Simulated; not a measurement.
# C₆H₁₈N₃Y: one molecule under many settings

How do the results and run time of C₆H₁₈N₃Y respond when the settings are drawn wide?

Program: an electronic-structure code, Gaussian basis. Level of theory: the settings change from run to run. These are calculated values, not measurements.

### 1 The molecule

The geometry comes from an earlier relaxation with PBE0-D4 in a triple-zeta def2 set; it is a stationary point, not always the lowest conformer. Y takes a core potential in def2 sets; no spin-orbit term is included.

SMILES `C[N](C)[Y]([N](C)C)[N](C)C`, 28 atoms, charge 0, spin multiplicity 1.

Atoms are counted from 1 here; the program's logs count them from 0.

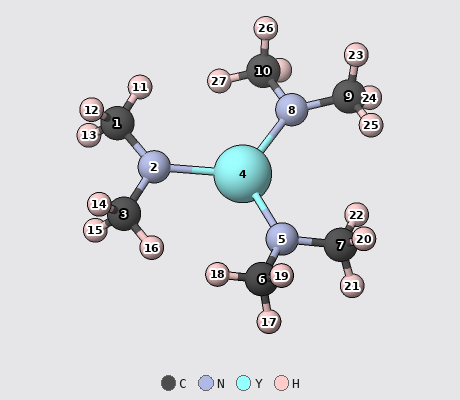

The geometry (carbon dark grey, nitrogen light blue, yttrium light teal, hydrogen pink); atoms are numbered from 1 in the order of the file.

Geometry (Å):

```xyz
28

C    -0.1715   -3.1647   -0.9059
N    -0.8012   -1.9413   -0.4895
C    -2.2361   -2.0754   -0.5089
Y    -0.0157   -0.0229    0.1080
N    -1.3172    1.6966    0.1730
C    -2.6762    1.9059   -0.2466
C    -0.7618    2.9081    0.7217
N     2.1105    0.2321    0.3708
C     2.9456    1.3984    0.4659
C     2.9024   -0.9690    0.4573
H     0.9185   -3.0665   -0.9144
H    -0.4758   -3.4641   -1.9229
H    -0.4194   -4.0118   -0.2441
H    -2.6293   -2.3037   -1.5138
H    -2.5932   -2.8767    0.1596
H    -2.7278   -1.1501   -0.1779
H    -3.3328    2.2053    0.5877
H    -3.1002    0.9969   -0.6844
H    -2.7587    2.6990   -1.0086
H    -0.7407    3.7356   -0.0074
H    -1.3269    3.2721    1.5962
H     0.2726    2.7558    1.0595
H     3.7079    1.4303   -0.3305
H     3.4922    1.4476    1.4228
H     2.3556    2.3162    0.3805
H     3.6457   -1.0486   -0.3537
H     2.2723   -1.8673    0.4000
H     3.4611   -1.0377    1.4057
```

### 2 LC-wPBE/def2-SVP

Options: high accuracy.

File in.yaml:

```yaml
crystal:
  periodic: [false, false, false]
  atoms:
    - {symbol: C, position_ang: [-0.171514, -3.164746, -0.905892]}
    - {symbol: N, position_ang: [-0.801191, -1.941270, -0.489527]}
    - {symbol: C, position_ang: [-2.236133, -2.075363, -0.508882]}
    - {symbol: Y, position_ang: [-0.015674, -0.022901, 0.108016]}
    - {symbol: N, position_ang: [-1.317186, 1.696589, 0.173029]}
    - {symbol: C, position_ang: [-2.676161, 1.905863, -0.246595]}
    - {symbol: C, position_ang: [-0.761826, 2.908143, 0.721658]}
    - {symbol: N, position_ang: [2.110521, 0.232076, 0.370820]}
    - {symbol: C, position_ang: [2.945619, 1.398380, 0.465935]}
    - {symbol: C, position_ang: [2.902391, -0.969046, 0.457251]}
    - {symbol: H, position_ang: [0.918478, -3.066500, -0.914403]}
    - {symbol: H, position_ang: [-0.475760, -3.464087, -1.922906]}
    - {symbol: H, position_ang: [-0.419383, -4.011799, -0.244089]}
    - {symbol: H, position_ang: [-2.629277, -2.303652, -1.513823]}
    - {symbol: H, position_ang: [-2.593197, -2.876659, 0.159621]}
    - {symbol: H, position_ang: [-2.727815, -1.150145, -0.177897]}
    - {symbol: H, position_ang: [-3.332804, 2.205297, 0.587705]}
    - {symbol: H, position_ang: [-3.100179, 0.996860, -0.684399]}
    - {symbol: H, position_ang: [-2.758717, 2.698955, -1.008579]}
    - {symbol: H, position_ang: [-0.740652, 3.735585, -0.007360]}
    - {symbol: H, position_ang: [-1.326873, 3.272053, 1.596154]}
    - {symbol: H, position_ang: [0.272574, 2.755775, 1.059456]}
    - {symbol: H, position_ang: [3.707881, 1.430336, -0.330519]}
    - {symbol: H, position_ang: [3.492176, 1.447648, 1.422840]}
    - {symbol: H, position_ang: [2.355637, 2.316157, 0.380455]}
    - {symbol: H, position_ang: [3.645746, -1.048584, -0.353693]}
    - {symbol: H, position_ang: [2.272264, -1.867263, 0.399988]}
    - {symbol: H, position_ang: [3.461095, -1.037711, 1.405665]}
basis:
  gaussian: {orbitals: def2-SVP}
hamiltonian: {xc: {name: LC-wPBE}}
accuracy: high
output: {forces: true}
```

On the command line:

```sh
dft run in.yaml --threads 4 --pin off --events-out ev --progress --plain --max-ram 66560MiB --backend cpu
```

What it wrote, shortened:

```text
Functional definition: LC-wPBE
  name "LC-wPBE"
  cite "Vydrov & Scuseria, J. Chem. Phys. 125, 234109 (2006) doi:10.1063/1.2409292"
  cite "Heyd & Scuseria, J. Chem. Phys. 120, 7274 (2004) doi:10.1063/1.1668634"
  cite "Ernzerhof & Perdew, J. Chem. Phys. 109, 3313 (1998) doi:10.1063/1.476928"
  cite "Perdew, Burke & Ernzerhof, Phys. Rev. Lett. 77, 3865 (1996) doi:10.1103/PhysRevLett.77.3865"
  parent pbe
[...]
6454 factors; integrals over basis functions are off by at most 2.9e-8 eV
1431 factors; integrals over basis functions are off by at most 2.6e-9 eV
[...]
mean field -12016.05675624 eV, -441.5819410159 hartree, gradient 1.4e-8 eV, S^2 0.000000; 0 other end points of the search recorded, 0 dependent functions left out
[...]
reference -12016.05675624 eV, -441.5819410160 hartree; 43, 43 occupied and 204, 204 virtual orbitals, 6454 factors
Total energy: -12016.05675624 eV, -441.5819410160 hartree
Atom 0 at    -0.171514    -3.164746    -0.905892 Å, force    -0.112519     0.146470     0.041902 eV/Å
Atom 1 at    -0.801191    -1.941270    -0.489527 Å, force    -0.023191    -0.028078    -0.001628 eV/Å
Atom 2 at    -2.236133    -2.075363    -0.508882 Å, force     0.212024     0.002137     0.007551 eV/Å
Atom 3 at    -0.015674    -0.022901     0.108016 Å, force    -0.000195     0.001244     0.005615 eV/Å
Atom 4 at    -1.317186     1.696589     0.173029 Å, force    -0.012751     0.029502     0.011925 eV/Å
[...]
Atom 12 at    -0.419383    -4.011799    -0.244089 Å, force    -0.019774    -0.162509     0.106727 eV/Å
Atom 13 at    -2.629277    -2.303652    -1.513823 Å, force    -0.097794    -0.033888    -0.169164 eV/Å
Atom 14 at    -2.593197    -2.876659     0.159621 Å, force    -0.093149    -0.131945     0.115519 eV/Å
Atom 15 at    -2.727815    -1.150145    -0.177897 Å, force    -0.118363     0.168069     0.062733 eV/Å
Atom 16 at    -3.332804     2.205297     0.587705 Å, force    -0.138241     0.043696     0.131823 eV/Å
Atom 17 at    -3.100179     0.996860    -0.684399 Å, force    -0.125400    -0.174132    -0.103384 eV/Å
Atom 18 at    -2.758717     2.698955    -1.008579 Å, force    -0.040973     0.126471    -0.142581 eV/Å
Atom 19 at    -0.740652     3.735585    -0.007360 Å, force     0.022578     0.162507    -0.112008 eV/Å
Atom 20 at    -1.326873     3.272053     1.596154 Å, force    -0.077470     0.084979     0.162512 eV/Å
Atom 21 at     0.272574     2.755775     1.059456 Å, force     0.201505    -0.006013     0.075061 eV/Å
Atom 22 at     3.707881     1.430336    -0.330519 Å, force     0.135398     0.035483    -0.136313 eV/Å
Atom 23 at     3.492176     1.447648     1.422840 Å, force     0.099571     0.037020     0.166055 eV/Å
Atom 24 at     2.355637     2.316157     0.380455 Å, force    -0.091341     0.219971    -0.017692 eV/Å
Atom 25 at     3.645746    -1.048584    -0.353693 Å, force     0.136753    -0.043477    -0.138150 eV/Å
Atom 26 at     2.272264    -1.867263     0.399988 Å, force    -0.102688    -0.191354    -0.006845 eV/Å
Atom 27 at     3.461095    -1.037711     1.405665 Å, force     0.106599    -0.042746     0.164182 eV/Å
Dipole moment:    -0.015547    -0.021877     0.105981 e Å
```

It took 28 s on 4 threads of AMD EPYC 7R13, shared host; peak memory 2.7 GiB.

Largest force 0.239 eV/Å, dipole 0.53 D.

### 3 wB97X-V/def2-SVPD

in.yaml: that of step 2 with these lines changed.

```diff
@@ -32,5 +32,4 @@
 basis:
-  gaussian: {orbitals: def2-SVP}
-hamiltonian: {xc: {name: LC-wPBE}}
-accuracy: high
+  gaussian: {orbitals: def2-SVPD}
+hamiltonian: {xc: {name: wB97X-V}}
 output: {forces: true}
```

On the command line:

```sh
dft run in.yaml --threads 4 --pin off --events-out ev --progress --plain --max-ram 66560MiB --backend cuda --devices 0, --max-vram 37GiB
```

What it wrote, shortened:

```text
Functional definition: wB97X-V
  name "wB97X-V"
  cite "Mardirossian & Head-Gordon, Phys. Chem. Chem. Phys. 16, 9904 (2014) doi:10.1039/C3CP54374A"
  cite "Becke, J. Chem. Phys. 107, 8554 (1997) doi:10.1063/1.475007"
  cite "Vydrov & Van Voorhis, J. Chem. Phys. 133, 244103 (2010) doi:10.1063/1.3521275"
[...]
      + integral(e_c_pw_opposite_spin*poly(b97_u_opposite, cos0, cos1)) + vv10(b, c)
3009 factors; their error is unknown
1176 factors; integrals over basis functions are off by at most 1.5e-5 eV
[...]
mean field -12018.98946989 eV, -441.6897162547 hartree, gradient 5.5e-5 eV, S^2 0.000000; 0 other end points of the search recorded, 0 dependent functions left out
[...]
reference -12018.98946640 eV, -441.6897161267 hartree; 43, 43 occupied and 315, 315 virtual orbitals, 3009 factors
Total energy: -12018.98946640 eV, -441.6897161267 hartree
[...]
Atom 18 at    -2.758717     2.698955    -1.008579 Å, force    -0.011101     0.174847    -0.181184 eV/Å
Atom 19 at    -0.740652     3.735585    -0.007360 Å, force     0.007206     0.185777    -0.179486 eV/Å
Atom 20 at    -1.326873     3.272053     1.596154 Å, force    -0.125801     0.074070     0.207487 eV/Å
Atom 21 at     0.272574     2.755775     1.059456 Å, force     0.254478    -0.032878     0.081924 eV/Å
Atom 22 at     3.707881     1.430336    -0.330519 Å, force     0.165185     0.006451    -0.190877 eV/Å
Atom 23 at     3.492176     1.447648     1.422840 Å, force     0.115599     0.003709     0.225029 eV/Å
Atom 24 at     2.355637     2.316157     0.380455 Å, force    -0.138035     0.238737    -0.022072 eV/Å
Atom 25 at     3.645746    -1.048584    -0.353693 Å, force     0.166568    -0.013679    -0.197648 eV/Å
Atom 26 at     2.272264    -1.867263     0.399988 Å, force    -0.151202    -0.224575    -0.015926 eV/Å
Atom 27 at     3.461095    -1.037711     1.405665 Å, force     0.118191    -0.017872     0.225060 eV/Å
Dipole moment:    -0.015143    -0.021388     0.103410 e Å
```

Run time: 4.4 s. Hardware: 1 × H100 (card shared with other runs) with 4 threads of AMD EPYC 7R13, shared host; peak host memory 1.2 GiB.

Largest force 0.277 eV/Å, dipole 0.51 D.

### 4 SVWN5/cc-pVTZ-DK

in.yaml: that of step 3 with these lines changed.

```diff
@@ -32,4 +32,4 @@
 basis:
-  gaussian: {orbitals: def2-SVPD}
-hamiltonian: {xc: {name: wB97X-V}}
+  gaussian: {orbitals: cc-pVTZ-DK}
+hamiltonian: {xc: {name: SVWN5}}
 output: {forces: true}
```

Same command.

What it wrote, shortened:

```text
Functional definition: SVWN5
  name "SVWN5"
  cite "Dirac, Proc. Camb. Phil. Soc. 26, 376 (1930) doi:10.1017/S0305004100016108"
  cite "Slater, Phys. Rev. 81, 385 (1951) doi:10.1103/PhysRev.81.385"
  cite "Vosko, Wilk & Nusair, Can. J. Phys. 58, 1200 (1980) doi:10.1139/p80-159"
[...]
3113 factors; their error is unknown
[...]
mean field -102891.59350110 eV, -3781.1963187383 hartree, gradient 4.0e-5 eV, S^2 0.000000; 0 other end points of the search recorded, 0 dependent functions left out
[...]
reference -102891.59358342 eV, -3781.1963217638 hartree; 57, 57 occupied and 542, 542 virtual orbitals, 3113 factors
Total energy: -102891.59358342 eV, -3781.1963217638 hartree
Relativity: scalar
Atom 0 at    -0.171514    -3.164746    -0.905892 Å, force    -0.242116     0.497600     0.190080 eV/Å
Atom 1 at    -0.801191    -1.941270    -0.489527 Å, force    -0.006202    -0.000371    -0.012226 eV/Å
[...]
Atom 18 at    -2.758717     2.698955    -1.008579 Å, force    -0.003228     0.224726    -0.194051 eV/Å
Atom 19 at    -0.740652     3.735585    -0.007360 Å, force    -0.020576     0.215786    -0.209248 eV/Å
Atom 20 at    -1.326873     3.272053     1.596154 Å, force    -0.172457     0.085821     0.228984 eV/Å
Atom 21 at     0.272574     2.755775     1.059456 Å, force     0.336424    -0.074355     0.085098 eV/Å
Atom 22 at     3.707881     1.430336    -0.330519 Å, force     0.205955    -0.016250    -0.213901 eV/Å
Atom 23 at     3.492176     1.447648     1.422840 Å, force     0.153560    -0.013932     0.255894 eV/Å
Atom 24 at     2.355637     2.316157     0.380455 Å, force    -0.201802     0.265408    -0.018123 eV/Å
Atom 25 at     3.645746    -1.048584    -0.353693 Å, force     0.206868     0.007742    -0.219268 eV/Å
Atom 26 at     2.272264    -1.867263     0.399988 Å, force    -0.226301    -0.273651    -0.037001 eV/Å
Atom 27 at     3.461095    -1.037711     1.405665 Å, force     0.149785     0.005499     0.260316 eV/Å
Dipole moment:    -0.013285    -0.018727     0.090847 e Å
```

Run time: 6 s. Hardware: 1 × H100 (card shared with other runs) with 4 threads of AMD EPYC 7R13, shared host; peak host memory 1.2 GiB.

Largest force 0.595 eV/Å, dipole 0.45 D.

### 5 B97M-V/def2-SVPD

Set apart from the defaults: finite nuclei.

in.yaml: that of step 4 with these lines changed.

```diff
@@ -32,4 +32,3 @@
 basis:
-  gaussian: {orbitals: cc-pVTZ-DK}
-hamiltonian: {xc: {name: SVWN5}}
-output: {forces: true}
+  gaussian: {orbitals: def2-SVPD, nuclear_model: gaussian}
+hamiltonian: {xc: {name: B97M-V}}
```

The command is unchanged.

What it wrote, shortened:

```text
Functional definition: B97M-V
  name "B97M-V"
  cite "Mardirossian & Head-Gordon, J. Chem. Phys. 142, 074111 (2015) doi:10.1063/1.4907719"
  cite "Becke, J. Chem. Phys. 107, 8554 (1997) doi:10.1063/1.475007"
  cite "Vydrov & Van Voorhis, J. Chem. Phys. 133, 244103 (2010) doi:10.1063/1.3521275"
  # Of w^i u^j: cxij and so on, Table III.
[...]
  gx(w, u) = cx00 + cx01*u + cx02*u^2 + (cx10 + cx11*u)*w
  gss(w, u) = css00 + css02*u^2 + css10*w + (css32*w^3 + css42*w^4)*u^2
  gos(w, u) = cos00 + cos01*u + cos03*u^3 + cos10*w + cos32*w^3*u^2
[...]
      + integral(e_c_pw_mod_opposite_spin*gos(b97_w_opposite, b97_u_opposite)) + vv10(b, c)
2986 factors; their error is unknown
[...]
mean field -12021.87579879 eV, -441.7957868853 hartree, gradient 2.0e-5 eV, S^2 0.000000; 0 other end points of the search recorded, 0 dependent functions left out
reference -12021.87590567 eV, -441.7957908134 hartree; 43, 43 occupied and 315, 315 virtual orbitals, 2986 factors
Total energy: -12021.87590567 eV, -441.7957908134 hartree
```

It took 4.8 s on 1 × H100 (card shared with other runs) with 4 threads of AMD EPYC 7R13, shared host; peak host memory 1.1 GiB.

### 6 RPBE/def2-mTZVP

Options: finite nuclei, relativity set to none, the search for lower states set to off.

in.yaml: that of step 5 with these lines changed.

```diff
@@ -32,3 +32,5 @@
 basis:
-  gaussian: {orbitals: def2-SVPD, nuclear_model: gaussian}
-hamiltonian: {xc: {name: B97M-V}}
+  gaussian: {orbitals: def2-mTZVP, nuclear_model: gaussian}
+hamiltonian: {xc: {name: RPBE}, pseudopotentials: {relativity: none}}
+scf: {lower_state_search: off}
+output: {forces: true}
```

On the command line:

```sh
dft run in.yaml --threads 4 --pin off --events-out ev --progress --plain --max-ram 66560MiB --backend cpu
```

What it wrote, shortened:

```text
Functional definition: RPBE
  name "RPBE"
  cite "Hammer, Hansen & Nørskov, Phys. Rev. B 59, 7413 (1999) doi:10.1103/PhysRevB.59.7413"
  cite "Perdew, Burke & Ernzerhof, Phys. Rev. Lett. 77, 3865 (1996) doi:10.1103/PhysRevLett.77.3865"
[...]
2646 factors; their error is unknown
[...]
mean field -12034.48483891 eV, -442.2591605633 hartree, gradient 6.0e-6 eV, S^2 0.000000; 0 other end points of the search recorded, 0 dependent functions left out
[...]
reference -12034.48492643 eV, -442.2591637794 hartree; 43, 43 occupied and 215, 215 virtual orbitals, 2646 factors
Total energy: -12034.48492643 eV, -442.2591637794 hartree
Atom 0 at    -0.171514    -3.164746    -0.905892 Å, force     0.193508    -0.266961    -0.094664 eV/Å
Atom 1 at    -0.801191    -1.941270    -0.489527 Å, force     0.172599     0.229103     0.073995 eV/Å
[...]
Atom 20 at    -1.326873     3.272053     1.596154 Å, force    -0.134720     0.138124     0.252971 eV/Å
Atom 21 at     0.272574     2.755775     1.059456 Å, force     0.211626     0.016655     0.097028 eV/Å
Atom 22 at     3.707881     1.430336    -0.330519 Å, force     0.230208     0.047954    -0.213994 eV/Å
Atom 23 at     3.492176     1.447648     1.422840 Å, force     0.174841     0.054813     0.264827 eV/Å
Atom 24 at     2.355637     2.316157     0.380455 Å, force    -0.102837     0.245690    -0.021679 eV/Å
Atom 25 at     3.645746    -1.048584    -0.353693 Å, force     0.232272    -0.061177    -0.215525 eV/Å
Atom 26 at     2.272264    -1.867263     0.399988 Å, force    -0.088221    -0.219002     0.005131 eV/Å
Atom 27 at     3.461095    -1.037711     1.405665 Å, force     0.177488    -0.057521     0.259198 eV/Å
Dipole moment:    -0.013936    -0.019754     0.095471 e Å
Checks for a lower state left out: stability, starts, cluster_reference, orbital_swaps, neighbouring_geometries, increment
```

It took 3.9 s on 4 threads of AMD EPYC 7R13, shared host; peak memory 0.52 GiB.

Largest force 0.360 eV/Å, dipole 0.47 D.

### 7 PBE0-DH/def2-mTZVPP

Options: finite nuclei, high accuracy.

in.yaml: that of step 6 with these lines changed.

```diff
@@ -32,5 +32,5 @@
 basis:
-  gaussian: {orbitals: def2-mTZVP, nuclear_model: gaussian}
-hamiltonian: {xc: {name: RPBE}, pseudopotentials: {relativity: none}}
-scf: {lower_state_search: off}
+  gaussian: {orbitals: def2-mTZVPP, nuclear_model: gaussian}
+hamiltonian: {xc: {name: PBE0-DH}}
+accuracy: high
 output: {forces: true}
```

On the command line:

```sh
dft run in.yaml --threads 4 --pin off --events-out ev --progress --plain --max-ram 66560MiB --backend cuda --devices 0, --max-vram 37GiB
```

What it wrote, shortened:

```text
Functional definition: PBE0-DH
  name "PBE0-DH"
  cite "Brémond & Adamo, J. Chem. Phys. 135, 024106 (2011) doi:10.1063/1.3604569"
  cite "Perdew, Burke & Ernzerhof, Phys. Rev. Lett. 77, 3865 (1996) doi:10.1103/PhysRevLett.77.3865"
[...]
7156 factors; integrals over basis functions are off by at most 1.5e-7 eV
[...]
mean field -12011.78736671 eV, -441.4250438447 hartree, gradient 5.8e-8 eV, S^2 0.000000; 0 other end points of the search recorded, 0 dependent functions left out
9 core orbitals not correlated: weight in the atoms' cores, before any rotation towards them, 1.000 or more for the frozen orbitals, at most 0.000 for the correlated occupied ones
reference -12011.78737113 eV, -441.4250440071 hartree; 34, 34 occupied and 266, 266 virtual orbitals, 7156 factors
second order -57.77321463 eV of doubles, -0.00000000 eV of singles
[...]
Atom 18 at    -2.758717     2.698955    -1.008579 Å, force     0.025230    -0.100090     0.086210 eV/Å
Atom 19 at    -0.740652     3.735585    -0.007360 Å, force    -0.002431    -0.112888     0.072622 eV/Å
Atom 20 at    -1.326873     3.272053     1.596154 Å, force     0.061492    -0.061215    -0.101790 eV/Å
Atom 21 at     0.272574     2.755775     1.059456 Å, force    -0.110201     0.002270    -0.038617 eV/Å
Atom 22 at     3.707881     1.430336    -0.330519 Å, force    -0.102745    -0.012235     0.085284 eV/Å
Atom 23 at     3.492176     1.447648     1.422840 Å, force    -0.080038    -0.014234    -0.108014 eV/Å
Atom 24 at     2.355637     2.316157     0.380455 Å, force     0.055431    -0.103333     0.006560 eV/Å
Atom 25 at     3.645746    -1.048584    -0.353693 Å, force    -0.100484     0.021208     0.085715 eV/Å
Atom 26 at     2.272264    -1.867263     0.399988 Å, force     0.054401     0.100905     0.006016 eV/Å
Atom 27 at     3.461095    -1.037711     1.405665 Å, force    -0.079307     0.019296    -0.104448 eV/Å
Dipole moment:    -0.014324    -0.020219     0.097881 e Å
```

Run time: 14 s. Hardware: 1 × H100 (card shared with other runs) with 4 threads of AMD EPYC 7R13, shared host; peak host memory 4.5 GiB.

Largest force 0.153 eV/Å, dipole 0.48 D.

### 8 wPBEh/STO-3G

This run has charge -1, multiplicity 2, restricted open-shell orbitals, a point charge of 1.00 e beside it, the search for lower states set to off.

in.yaml: that of step 7 with these lines changed.

```diff
@@ -32,5 +32,7 @@
 basis:
-  gaussian: {orbitals: def2-mTZVPP, nuclear_model: gaussian}
-hamiltonian: {xc: {name: PBE0-DH}}
-accuracy: high
+  gaussian: {orbitals: STO-3G, point_charges: [{charge: 1.00, position_ang: [8.006, -0.609, 0.761]}]}
+total_charge: -1
+magnetization: {spin_polarized: false, initial_magnetization: 1}
+hamiltonian: {xc: {name: wPBEh}}
+scf: {lower_state_search: off}
 output: {forces: true}
```

On the command line:

```sh
dft run in.yaml --threads 4 --pin off --events-out ev --progress --plain --max-ram 66560MiB --backend cpu
```

What it wrote, shortened:

```text
Functional definition: wPBEh
  name "wPBEh"
  cite "Heyd, Scuseria & Ernzerhof, J. Chem. Phys. 118, 8207 (2003) doi:10.1063/1.1564060"
  cite "Krukau, Vydrov, Izmaylov & Scuseria, J. Chem. Phys. 125, 224106 (2006) doi:10.1063/1.2404663"
  cite "Heyd & Scuseria, J. Chem. Phys. 120, 7274 (2004) doi:10.1063/1.1668634"
  cite "Ernzerhof & Perdew, J. Chem. Phys. 109, 3313 (1998) doi:10.1063/1.476928"
  cite "Perdew, Burke & Ernzerhof, Phys. Rev. Lett. 77, 3865 (1996) doi:10.1103/PhysRevLett.77.3865"
  parent pbe
[...]
1211 factors; integrals over basis functions are off by at most 1.3e-4 eV
169 factors; integrals over basis functions are off by at most 1.9e-7 eV
[...]
mean field -100604.73892520 eV, -3697.1559631599 hartree, gradient 9.7e-7 eV, S^2 0.750000; 0 other end points of the search recorded, 0 dependent functions left out
[...]
Atom 20 at    -1.326873     3.272053     1.596154 Å, force    -0.152720     0.237170     0.292071 eV/Å
Atom 21 at     0.272574     2.755775     1.059456 Å, force     0.226062    -0.222335     0.028492 eV/Å
Atom 22 at     3.707881     1.430336    -0.330519 Å, force     0.412821     0.153107    -0.280377 eV/Å
Atom 23 at     3.492176     1.447648     1.422840 Å, force     0.327044     0.151896     0.372857 eV/Å
Atom 24 at     2.355637     2.316157     0.380455 Å, force    -0.225082     0.144181    -0.022274 eV/Å
Atom 25 at     3.645746    -1.048584    -0.353693 Å, force     0.431639    -0.134235    -0.311938 eV/Å
Atom 26 at     2.272264    -1.867263     0.399988 Å, force    -0.270980    -0.054463    -0.028790 eV/Å
Atom 27 at     3.461095    -1.037711     1.405665 Å, force     0.355183    -0.149215     0.380815 eV/Å
Dipole moment:    -0.229548     0.023171    -0.063209 e Å
Checks for a lower state left out: stability, starts, cluster_reference, orbital_swaps, neighbouring_geometries, increment
```

It took 3.6 s on 4 threads of AMD EPYC 7R13, shared host; peak memory 0.34 GiB.

Largest force 1.330 eV/Å.

(Part 1 of 2 ends here.)
